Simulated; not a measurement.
# Na_Al in AlN (P6_3mc), charge +1

Aim: the structure, spin and electronic states of Na_Al in AlN (P6_3mc) with charge +1. The model is a cell of 72 host atoms with 1 Al taken out and 1 Na put in.

Method: plane-wave PAW DFT, r2SCAN; relaxation and single points of a defect supercell at fixed charge in a uniform background.

### Step 1. Set-up

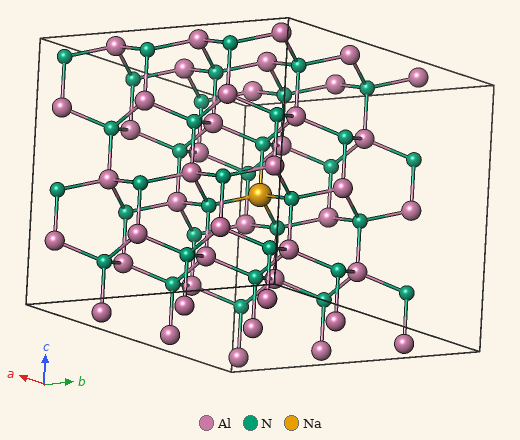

Start, viewed from a free direction; aluminium pink, nitrogen teal, sodium orange. Some periodic images of atoms are drawn too.

The cell holds 72 atoms: 35 Al, 36 N and 1 Na. Cell: a = 9.320 Å, b = 9.320 Å, c = 9.956 Å, α = 90.0°, β = 90.0°, γ = 120.0°. It derives from AlN (space group P6_3mc). Nearest the centre at fractional (0.444, 0.556, 0.500): Na34 at 0.00 Å, N11 at 1.89 Å, N43 at 1.89 Å, N35 at 1.89 Å, N40 at 1.90 Å, Al9 at 3.07 Å, Al13 at 3.07 Å, Al41 at 3.07 Å. The cell carries charge +1.

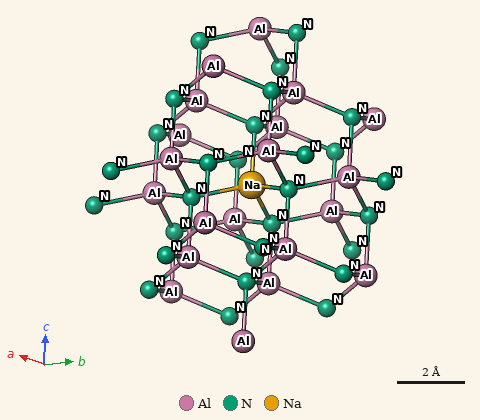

The atoms within 5 Å of the centre.

Structure file:

```xyz
72
Lattice="9.3196 0.0000 0.0000 -4.6598 8.0710 0.0000 0.0000 0.0000 9.9565" Properties=species:S:1:pos:R:3 pbc="T T T"
Al    1.5533    0.8968    2.4852
Al    0.0000    1.7936    4.9743
N     1.5533    0.8968    4.3848
N     0.0000    1.7936    1.8957
Al    1.5533    0.8968    7.4634
Al    0.0000    1.7936    9.9525
N     1.5533    0.8968    9.3631
N     0.0000    1.7936    6.8739
Al    0.0000    3.5871    2.4852
Al   -1.5533    4.4839    4.9743
N     0.0000    3.5871    4.3848
N    -1.5533    4.4839    1.8957
Al    0.0000    3.5871    7.4634
Al   -1.5533    4.4839    9.9525
N     0.0000    3.5871    9.3631
N    -1.5533    4.4839    6.8739
Al   -1.5533    6.2774    2.4852
Al   -3.1065    7.1742    4.9743
N    -1.5533    6.2774    4.3848
N    -3.1065    7.1742    1.8957
Al   -1.5533    6.2774    7.4634
Al   -3.1065    7.1742    9.9525
N    -1.5533    6.2774    9.3631
N    -3.1065    7.1742    6.8739
Al    4.6598    0.8968    2.4852
Al    3.1065    1.7936    4.9743
N     4.6598    0.8968    4.3848
N     3.1065    1.7936    1.8957
Al    4.6598    0.8968    7.4634
Al    3.1065    1.7936    9.9525
N     4.6598    0.8968    9.3631
N     3.1065    1.7936    6.8739
Al    3.1065    3.5871    2.4852
Na    1.5533    4.4839    4.9743
N     3.1065    3.5871    4.3848
N     1.5533    4.4839    1.8957
Al    3.1065    3.5871    7.4634
Al    1.5533    4.4839    9.9525
N     3.1065    3.5871    9.3631
N     1.5533    4.4839    6.8739
Al    1.5533    6.2774    2.4852
Al    0.0000    7.1742    4.9743
N     1.5533    6.2774    4.3848
N     0.0000    7.1742    1.8957
Al    1.5533    6.2774    7.4634
Al    0.0000    7.1742    9.9525
N     1.5533    6.2774    9.3631
N     0.0000    7.1742    6.8739
Al    7.7663    0.8968    2.4852
Al    6.2130    1.7936    4.9743
N     7.7663    0.8968    4.3848
N     6.2130    1.7936    1.8957
Al    7.7663    0.8968    7.4634
Al    6.2130    1.7936    9.9525
N     7.7663    0.8968    9.3631
N     6.2130    1.7936    6.8739
Al    6.2130    3.5871    2.4852
Al    4.6598    4.4839    4.9743
N     6.2130    3.5871    4.3848
N     4.6598    4.4839    1.8957
Al    6.2130    3.5871    7.4634
Al    4.6598    4.4839    9.9525
N     6.2130    3.5871    9.3631
N     4.6598    4.4839    6.8739
Al    4.6598    6.2774    2.4852
Al    3.1065    7.1742    4.9743
N     4.6598    6.2774    4.3848
N     3.1065    7.1742    1.8957
Al    4.6598    6.2774    7.4634
Al    3.1065    7.1742    9.9525
N     4.6598    6.2774    9.3631
N     3.1065    7.1742    6.8739
```

Known beforehand: the electronic dielectric constant, (4.49, 4.49, 4.72), and the static one, (8.15, 8.15, 9.65), computed on the host (DFPT, PBEsol, on the r2SCAN cell), and a cell off the functional's own equilibrium shifts the ionic part.

The cell's shortest repeat is 9.3 Å.

Spin is on, and the cell's moment is fixed at 1 μB.

### Step 2. Relaxing the atoms, r2SCAN

Random displacements of about 0.05 Å break the site symmetry at the start, so that the relaxation can reach a distorted minimum if there is one. Forces are taken at one point at (¼, ¼, ¼). The cell holds 1 electron fewer than the neutral one, with a uniform background that keeps it neutral on the whole. The electron count is odd, so at least one spin is unpaired; this run locks the moment at 1 μB.

The input, qp1_M1.relax/input.yaml:

```yaml
crystal:
  lattice:
    - [9.31956554, 9.0e-08, 0.0]
    - [-4.65978284, 8.07098046, 0.0]
    - [0.0, 0.0, 9.95647772]
  atoms:
    - { symbol: Al, position: [0.22222222, 0.11111111, 0.24960167] }
    - { symbol: Al, position: [0.11111111, 0.22222222, 0.49960167] }
    - { symbol: "N", position: [0.22222222, 0.11111111, 0.44039833] }
    - { symbol: "N", position: [0.11111111, 0.22222222, 0.19039833] }
    - { symbol: Al, position: [0.22222222, 0.11111111, 0.74960167] }
    - { symbol: Al, position: [0.11111111, 0.22222222, 0.99960167] }
    - { symbol: "N", position: [0.22222222, 0.11111111, 0.94039833] }
    - { symbol: "N", position: [0.11111111, 0.22222222, 0.69039833] }
    - { symbol: Al, position: [0.22222222, 0.44444444, 0.24960167] }
    - { symbol: Al, position: [0.11111111, 0.55555556, 0.49960167] }
    - { symbol: "N", position: [0.22222222, 0.44444444, 0.44039833] }
    - { symbol: "N", position: [0.11111111, 0.55555556, 0.19039833] }
    - { symbol: Al, position: [0.22222222, 0.44444444, 0.74960167] }
    - { symbol: Al, position: [0.11111111, 0.55555556, 0.99960167] }
    - { symbol: "N", position: [0.22222222, 0.44444444, 0.94039833] }
    - { symbol: "N", position: [0.11111111, 0.55555556, 0.69039833] }
    - { symbol: Al, position: [0.22222222, 0.77777778, 0.24960167] }
    - { symbol: Al, position: [0.11111111, 0.88888889, 0.49960167] }
    - { symbol: "N", position: [0.22222222, 0.77777778, 0.44039833] }
    - { symbol: "N", position: [0.11111111, 0.88888889, 0.19039833] }
    - { symbol: Al, position: [0.22222222, 0.77777778, 0.74960167] }
    - { symbol: Al, position: [0.11111111, 0.88888889, 0.99960167] }
    - { symbol: "N", position: [0.22222222, 0.77777778, 0.94039833] }
    - { symbol: "N", position: [0.11111111, 0.88888889, 0.69039833] }
    - { symbol: Al, position: [0.55555556, 0.11111111, 0.24960167] }
    - { symbol: Al, position: [0.44444444, 0.22222222, 0.49960167] }
    - { symbol: "N", position: [0.55555556, 0.11111111, 0.44039833] }
    - { symbol: "N", position: [0.44444444, 0.22222222, 0.19039833] }
    - { symbol: Al, position: [0.55555556, 0.11111111, 0.74960167] }
    - { symbol: Al, position: [0.44444444, 0.22222222, 0.99960167] }
    - { symbol: "N", position: [0.55555556, 0.11111111, 0.94039833] }
    - { symbol: "N", position: [0.44444444, 0.22222222, 0.69039833] }
    - { symbol: Al, position: [0.55555556, 0.44444444, 0.24960167] }
    - { symbol: Na, position: [0.44444444, 0.55555556, 0.49960167] }
    - { symbol: "N", position: [0.55555556, 0.44444444, 0.44039833] }
    - { symbol: "N", position: [0.44444444, 0.55555556, 0.19039833] }
    - { symbol: Al, position: [0.55555556, 0.44444444, 0.74960167] }
    - { symbol: Al, position: [0.44444444, 0.55555556, 0.99960167] }
    - { symbol: "N", position: [0.55555556, 0.44444444, 0.94039833] }
    - { symbol: "N", position: [0.44444444, 0.55555556, 0.69039833] }
    - { symbol: Al, position: [0.55555556, 0.77777778, 0.24960167] }
    - { symbol: Al, position: [0.44444444, 0.88888889, 0.49960167] }
    - { symbol: "N", position: [0.55555556, 0.77777778, 0.44039833] }
    - { symbol: "N", position: [0.44444444, 0.88888889, 0.19039833] }
    - { symbol: Al, position: [0.55555556, 0.77777778, 0.74960167] }
    - { symbol: Al, position: [0.44444444, 0.88888889, 0.99960167] }
    - { symbol: "N", position: [0.55555556, 0.77777778, 0.94039833] }
    - { symbol: "N", position: [0.44444444, 0.88888889, 0.69039833] }
    - { symbol: Al, position: [0.88888889, 0.11111111, 0.24960167] }
    - { symbol: Al, position: [0.77777778, 0.22222222, 0.49960167] }
    - { symbol: "N", position: [0.88888889, 0.11111111, 0.44039833] }
    - { symbol: "N", position: [0.77777778, 0.22222222, 0.19039833] }
    - { symbol: Al, position: [0.88888889, 0.11111111, 0.74960167] }
    - { symbol: Al, position: [0.77777778, 0.22222222, 0.99960167] }
    - { symbol: "N", position: [0.88888889, 0.11111111, 0.94039833] }
    - { symbol: "N", position: [0.77777778, 0.22222222, 0.69039833] }
    - { symbol: Al, position: [0.88888889, 0.44444444, 0.24960167] }
    - { symbol: Al, position: [0.77777778, 0.55555556, 0.49960167] }
    - { symbol: "N", position: [0.88888889, 0.44444444, 0.44039833] }
    - { symbol: "N", position: [0.77777778, 0.55555556, 0.19039833] }
    - { symbol: Al, position: [0.88888889, 0.44444444, 0.74960167] }
    - { symbol: Al, position: [0.77777778, 0.55555556, 0.99960167] }
    - { symbol: "N", position: [0.88888889, 0.44444444, 0.94039833] }
    - { symbol: "N", position: [0.77777778, 0.55555556, 0.69039833] }
    - { symbol: Al, position: [0.88888889, 0.77777778, 0.24960167] }
    - { symbol: Al, position: [0.77777778, 0.88888889, 0.49960167] }
    - { symbol: "N", position: [0.88888889, 0.77777778, 0.44039833] }
    - { symbol: "N", position: [0.77777778, 0.88888889, 0.19039833] }
    - { symbol: Al, position: [0.88888889, 0.77777778, 0.74960167] }
    - { symbol: Al, position: [0.77777778, 0.88888889, 0.99960167] }
    - { symbol: "N", position: [0.88888889, 0.77777778, 0.94039833] }
    - { symbol: "N", position: [0.77777778, 0.88888889, 0.69039833] }
  host:
    repeats: [3, 3, 2]
    atoms:
      - { symbol: Al, position: [0.66666667, 0.33333333, 0.49920333] }
      - { symbol: Al, position: [0.33333333, 0.66666667, 0.99920333] }
      - { symbol: "N", position: [0.66666667, 0.33333333, 0.88079667] }
      - { symbol: "N", position: [0.33333333, 0.66666667, 0.38079667] }
total_charge: 1
basis:
  ecutwfc: 500
  xc_grid: 2
hamiltonian:
  xc: r2scan
  pseudopotentials: { kind: paw, paw: { folder: soft_1 } }
kpoints:
  mp_grid: { grid: [1, 1, 1], shift: [0.25, 0.25, 0.25] }
magnetization:
  spin_polarized: true
  initial_magnetization: 1
  spin_locking: { lock_magnetization: hard }
scf:
  occupations: { method: fixed }
  max_iter: 60
output:
  forces: true
  charged_corrections:
    epsilon: [4.49, 4.49, 4.72]
    static_epsilon: [8.15, 8.15, 9.65]
    defect_position: [0.444444, 0.555556, 0.499602]
relax:
  f_tol: 0.02
  max_steps: 80
  random_displacement: { amplitude: 0.05, seed: 2942 }
checkpoint:
  write: "../qp1_M1.relax.run"
  compress: false
  write_wavefunctions: true
  write_every: 100000
```

On the command line:

```console
> dft run input.yaml --threads 4 --pin off --max-ram 15073MiB --backend cpu --events-out ev --progress --plain --runs-dir out
```

Numbers of over 12 decimals in the logs are rounded to 6 here.

Output:

```text
[... repeated set-up lines and file paths are left out, and long positions are rounded to six places ...]
Warning: This run holds its total moment fixed (magnetization.spin_locking.lock_magnetization: hard) and mixes its density by anderson or broyden (scf.mixing.algorithm, typed or taken by auto). [...]
Engine: dft, aarch64-unknown-linux-gnu
Pseudopotentials: kind: paw
Pseudopotential: Al, paw, valence charge 3, recommended cutoff 500 eV (meta_gga), soft_1/Al.paw
Pseudopotential: N, paw, valence charge 5, recommended cutoff 500 eV (meta_gga), soft_1/N.paw
Pseudopotential: Na, paw, valence charge 9, recommended cutoff 500 eV (meta_gga), soft_1/Na.paw
Functional definition: r2SCAN
  parameter k0 = 0.174
  parameter k1 = 0.065
  parameter a1 = 4.9479
  exchange = r2scan_x(k0 = k0, k1 = k1, a1 = a1)
  correlation = r2scan_c
Crystal: 72 atoms, lattice volume = 748.907 Å³
Basis set: ecut = 500 eV, 18913 PW (Γ), exchange–correlation on 144×144×150 points (8 copies of the dense FFT grid, shifted against one another)
Bands: 219, of which v1, the nominal top of the filled ones, is band 147 counted from 1 (146 counted from 0)
Symmetry: 1 space group operations
k-points: 1
Non-local potential: Al, projectors of the file, l = 0: 2, l = 1: 2, l = 2: 1
Non-local potential: N, projectors of the file, l = 0: 2, l = 1: 2, l = 2: 1
Non-local potential: Na, projectors of the file, l = 0: 3, l = 1: 2, l = 2: 1
PAW form: soft (Blöchl's): semilocal exchange-correlation on the pseudo side does not see the compensation charge
PAW frozen core: Al, regenerated for the run's functional (the file was generated under x = pbe(κ = 0.804, μ = 0.219515), c = pbe(β = 0.066725))
PAW frozen core: N, regenerated for the run's functional (the file was generated under x = pbe(κ = 0.804, μ = 0.219515), c = pbe(β = 0.066725))
PAW frozen core: Na, regenerated for the run's functional (the file was generated under x = pbe(κ = 0.804, μ = 0.219515), c = pbe(β = 0.066725))
PAW one-centre angular grid: Al, 302 points (default); XC on 160 Gauss nodes
PAW one-centre angular grid: N, 302 points (default); XC on 160 Gauss nodes
PAW one-centre angular grid: Na, 302 points (default); XC on 317 of its mesh's 2451 points in the sphere
Initial density: superposition of atomic densities (chi_scale 0.1, normalization cell, long waves kept (reshape's long-wave potential 0.23 eV rms))
Starting moments: Σ|m| = 1 μB on 72 of 72 sites
Initial wavefunctions: pseudopotential atomic-orbital guess
Functional: x = r2scan, c = r2scan; τ floored in thin density (d = 2e-4 eV/Å³)
SCF iter   1: F=—  HF=-34409.620485 eV  |F-HF|=—  |Δ(HF+E_count)|=         —  Δρ=6.90e-2 (↑6.90e-2 ↓6.81e-2)  dr2=1.85e2  dr2_τ=4.76e0  dr2_m=3.28e-2  M=1.000 μB ∫|m|=1.003 μB  β_m=1.20  ethr=3.10e-3  ⟨swp⟩=6.0  Hψ=1482  notcnv=0  defer=140
preconditioner: auto → Resta (q_TF=auto, 2.333 Å⁻¹)  ε∞=3.3  [insulator: Δε(μ)=0.014 eV  Ē_g=15.102 eV  n_scr=156 (ndim 8)  ℏωp=22.9 eV  f_vac=0.000  ε∞_Penn≈3.3]
spin=Collinear: Resta preconditioning applied to the charge; magnetization (m = ρ↑ − ρ↓) channel mixes plain (no charge-response kernel on spin).
SCF iter   2: F=—  HF=-34374.088746 eV  |F-HF|=—  |Δ(HF+E_count)|=    3.55e1  Δρ=3.81e-2 (↑3.65e-2 ↓3.81e-2)  dr2=4.99e1  dr2_τ=5.52e-1  dr2_m=1.65e-1  M=1.000 μB ∫|m|=1.218 μB  β_m=1.20  ethr=3.10e-3  ⟨swp⟩=3.0  Hψ=757  notcnv=0  defer=141  κ⁻¹=1.0e0(r=1)
SCF iter   3: F=—  HF=-34369.465365 eV  |F-HF|=—  |Δ(HF+E_count)|=    4.62e0  Δρ=2.24e-2 (↑2.09e-2 ↓2.24e-2)  dr2=1.41e1  dr2_τ=2.98e-1  dr2_m=9.49e-2  M=1.000 μB ∫|m|=2.393 μB  β_m=1.20  ethr=3.10e-3  ⟨swp⟩=2.0  Hψ=675  notcnv=0  defer=139  κ⁻¹=3.6e-1(r=2)
[...]
Magnetization: 1.0000 μB (147.0000 up, 146.0000 down)
Absolute magnetization: 3.1641 μB (∫|ρ↑−ρ↓|, with the PAW one-centre terms)
Spin contamination: 0.9833 ħ² per cell (⟨S²⟩ above its minimum at these occupations)
Per-site moments (μB) at R_I (Å): [(-0.000122779, 0.776444), (-0.000724833, 0.768967), (0.00456276, 0.771452), [... 69 left out ...]
Free energy (F): -34374.357354 eV
Harris-Foulkes:  -34374.357354 eV  (|F-HF|=6.61e-9)
Internal energy: -34374.357354 eV  (E = F + TS)
E sigma→0 (E₀):  -34374.357354 eV
Fermi energy:    6.977073 (↑ 6.737696, ↓ 6.977073) eV
--- Per-component energies (eV) ---
  E_band       = 196.940893
  E_kinetic    = 5756.753040
  E_local      = -9031.287990  (includes V_loc(G=0)·N_el)
  E_nonlocal   = 1846.132657
  E_hartree    = 3320.611362
  E_xc         = -3456.397535
  E_vxc        = -4249.873699  (∫ρ·V_xc dr)
  E_paw        = -21602.518332  (= ΣΔE_a)
  E_vpaw       = -994.645764  (= ΣTr[D̂ρ^β])
  E_aug_tail   = 0.000319  (compensation charges beyond the density's cutoff)
  E_vtau       = 228.639490  (kinetic-family band-sum trace: ∫τ·v_τ [+ j·A + Jᵃ·Aᵃ] dr)
  E_ewald      = -11204.456493
  E_core_change = -3.194384  (= ΣΔE_core)
  E_smearing   = -0.000000  (= −TS)
  E_closure    = -0.000000  (closes the sum)
  E_deformation_potential = 17.214744  (in the stress; not in F)
  Σ components = -34374.357354   (vs F -34374.357354, Δ=0.00e0)
--- Forces (eV/Å), atoms counted from 1 ---
  atom   1  Al    -0.00016104    -0.00092247    -0.00022191
  atom   2  Al     0.00205050    -0.00214223     0.00123473
  [... 6 atoms left out ...]
  atom   9  Al    -0.00180597    -0.00176200    -0.00407589
  [... 1 atom left out ...]
  atom  11  N      0.00330829     0.00177441     0.00005962
  [... 1 atom left out ...]
  atom  13  Al     0.00477912     0.00223863    -0.00009861
  [... 20 atoms left out ...]
  atom  34  Na    -0.00040564     0.00123512    -0.00326562
  atom  35  N     -0.00597120     0.00341864     0.00221393
  [... 1 atom left out ...]
  atom  37  Al    -0.00573492     0.00333855    -0.00082228
  [... 2 atoms left out ...]
  atom  40  N      0.00069847    -0.00112338    -0.00829415
  atom  41  Al    -0.00002939     0.00055595    -0.00924143
  [... 1 atom left out ...]
  atom  43  N      0.00018863    -0.00231778    -0.00172856
  [... 1 atom left out ...]
  atom  45  Al     0.00041874    -0.00529456     0.00258822
  [... 27 atoms left out ...]
  max |Σ_I F_I| component: 3.10e-2 eV/Å
--- Charged-cell corrections in eV (Makov–Payne, q = +1.000 e, ε = [8.150, 8.150, 9.650]) ---
  F (periodic)     = -34374.357354  (uncorrected; the corrections below are reported, never added to it)
  E_corr1          = +0.262777  (monopole, q²α_M/2ε̄L, of the cell on which ε is isotropic)
  F Makov-Payne    = -34374.094577  (F + E_corr1; no measured alignment; for a localised charge, not one spread in a band: unchecked)
  no potential alignment in this run, which stands beside a crystal: run the host's input off dft write-host-input, and read the two finished runs by dft place-levels (neither reads a slab, a wire or a sheet, whose cell leaves a vacuum)
--- Band table (eV) ---
  k-point 0 ↑: bands = ["-45.1794", "-15.7140", "-15.6809", "-15.6444", [... 211 left out ...] "17.8289", "17.9585", "18.0482", "18.1373"]
  k-point 0 ↓: bands = ["-45.1579", "-15.6744", "-15.6602", "-15.6116", [... 211 left out ...] "17.8695", "17.9728", "18.0274", "18.1003"]
--- Relaxed structure (8 steps of the walk, 7 accepted, 0 SCFs on fresh bases) ---
  F+E_penalty+E_count = -34374.35735448 eV   max|allowed force component| = 8.744e-3 eV/Å
  atoms:
    - { symbol: Al, position: [0.222723, 0.110981, 0.248821] }
    - { symbol: Al, position: [0.107385, 0.214903, 0.501116] }
    [... 6 atoms left out ...]
    - { symbol: Al, position: [0.217999, 0.442192, 0.242162] }
    [... 1 atom left out ...]
    - { symbol: N, position: [0.184193, 0.426046, 0.430155] }
    [... 1 atom left out ...]
    - { symbol: Al, position: [0.214085, 0.439960, 0.754865] }
    [... 20 atoms left out ...]
    - { symbol: Na, position: [0.440727, 0.559159, 0.496965] }
    - { symbol: N, position: [0.568891, 0.431195, 0.434401] }
    [... 1 atom left out ...]
    - { symbol: Al, position: [0.559857, 0.440194, 0.753016] }
    [... 2 atoms left out ...]
    - { symbol: N, position: [0.444645, 0.555485, 0.721925] }
    - { symbol: Al, position: [0.557848, 0.781998, 0.242220] }
    [... 1 atom left out ...]
    - { symbol: N, position: [0.574026, 0.815769, 0.430267] }
    [... 1 atom left out ...]
    - { symbol: Al, position: [0.560147, 0.785996, 0.754946] }
    [... 27 atoms left out ...]
[key lines of the parts left out:]
SCF converged after 2 iterations
```

Run time: 5.1 min. Hardware: 4 threads of Arm Neoverse V1, shared host; peak memory 2.7 GiB.

The steps of the relaxation:

```
step  energy less that of the first step (eV)  largest force component (eV/Å)
   1                                   0.0000                          4.1244
   2                                  -2.9038                          2.1993
   3                                  -3.7495                          1.7236
   4                                  -4.2362                          0.3520
   5                                  -4.0655                          1.3936
   6                                  -4.2727                          0.0652
   7                                  -4.2738                          0.0218
   8                                  -4.2739                          0.0087
```

Relaxation step 5 was tried and not accepted.

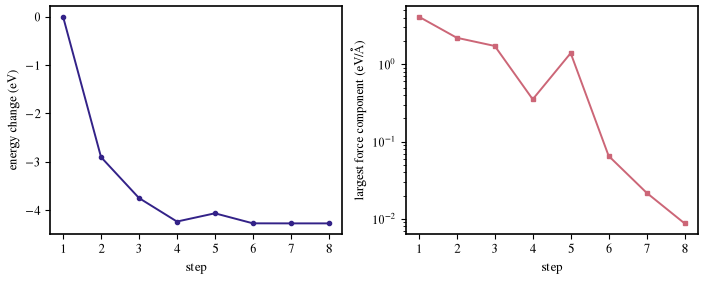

Energy and largest force along the relaxation.

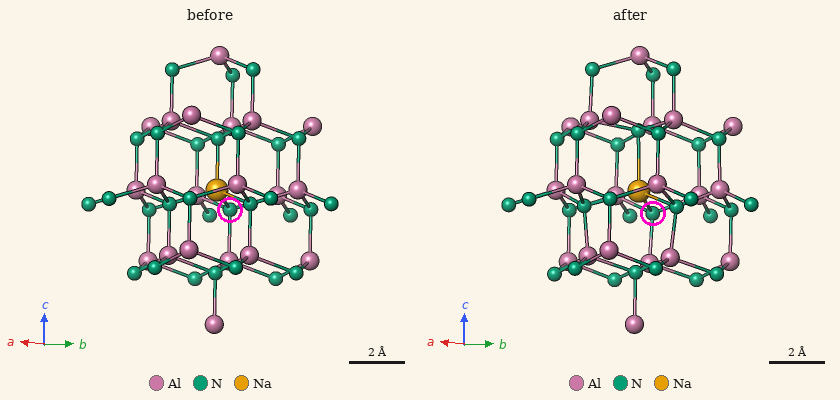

Before and after: the atoms that start within 5 Å of the centre. N11, which moves most, is ringed if it is among them.

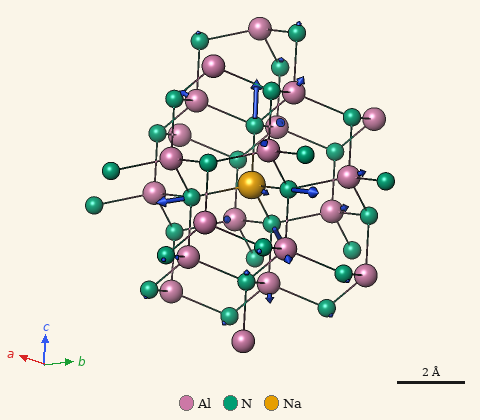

Displacements in the relaxation from the typed sites near the centre, exaggerated; the longest in the cell stands for 0.32 Å.

The atoms that moved most (Å, from the sites as typed, ahead of the random displacement):

| atom | dx | dy | dz | length |
| --- | --- | --- | --- | --- |
| N11 | -0.268 | -0.149 | -0.102 | 0.324 |
| N43 | -0.005 | 0.306 | -0.101 | 0.322 |
| N40 | 0.003 | -0.001 | 0.314 | 0.314 |
| N35 | 0.186 | -0.108 | -0.060 | 0.223 |
| Al45 | 0.005 | 0.066 | 0.053 | 0.085 |
| Al13 | -0.055 | -0.037 | 0.052 | 0.084 |
| Al9 | -0.028 | -0.019 | -0.074 | 0.082 |
| Al41 | 0.002 | 0.033 | -0.074 | 0.081 |

The largest force component ends at 0.0087 eV/Å, within the tolerance of 0.02 eV/Å. The energy fell by 4.27 eV, counted from the randomly displaced start.

Neighbours of Na34 at the end:

```csv
atom,distance (Å)
N35,2.159
N11,2.175
N43,2.175
N40,2.241
N36,3.010
Al33,3.104
Al9,3.110
Al41,3.110
Al10,3.112
Al42,3.113
Al13,3.153
Al45,3.155
Al2,3.159
Al66,3.161
```

(Part 1 of 2 ends here.)

[Logs are printed without paths, hosts, clocks, repeated set-up lines and the standing remarks that a program may print on its own settings, such as how far it seeks lower states.]

[Hosts, paths, dates, database ids (printed as entryN), source tags and the programs' standing remarks are cut or masked in the printed files.]

[A defect's name tells the site on which it was built; relaxed atoms can leave that site.]

[For some hosts the program warned that the k-mesh of the response run may be too coarse for force constants and the static dielectric constant; such warnings are not shown here.]
